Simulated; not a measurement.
# TaRu(001) seen layer by layer

A slab of TaRu (space group P4/mmm) with (001) faces that both end in Ru, which leaves the slab with another make-up than the crystal, 7 atomic planes thick (a = 3.053 Å in the plane). The left map weighs each state by its share in the outer layers of one face and the vacuum above them, the right one by its share in a slice in the middle. Taken from an r²SCAN calculation by the program (a plane-wave cutoff of 500 eV and 12 × 12 × 1 k-points). Zero is the Fermi level.

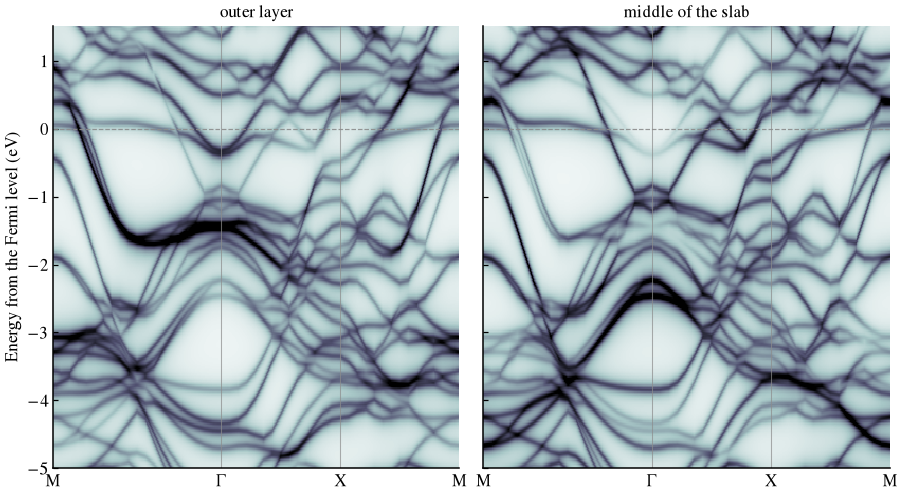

Some levels have almost nothing in the middle of the slab. At the labelled points these stand out:

| point | energy (eV) | weight in the two outer regions (%) | weight in the middle region (%) |
| --- | --- | --- | --- |
| M | 0.90 | 100 | 0 |
| Γ | −1.44 | 98 | 1 |
| Γ | −0.32 | 97 | 2 |
| M | 0.39 | 95 | 4 |
| Γ | −0.39 | 92 | 6 |

A surface state looks like this in a slab calculation. With only 7 planes, though, a film level with a node in the middle can look much the same. For comparison, half of all levels shown have more than 56 % of their weight in the outer regions and more than 38 % in the middle one. In a film of 7 planes other surface states can reach the middle too and so miss this list.

For this picture levels are drawn 100 meV wide (full width at half height), and joined by number between the computed points, so a crossing can look like a narrow gap; dark means much weight. Each panel has its own colour scale. Whether TaRu takes this crystal structure at room conditions isn't tested here. Spin–orbit coupling is left out; with Ta it would split and shift some states.

The run (SCF, states at listed k-points, fields at the nuclei and DOS, r2SCAN, Ta3Ru4, 7 atoms, k-mesh 12×12×1, cutoff 500 eV) took 24 s on 4 threads of Arm Neoverse V2, shared host.
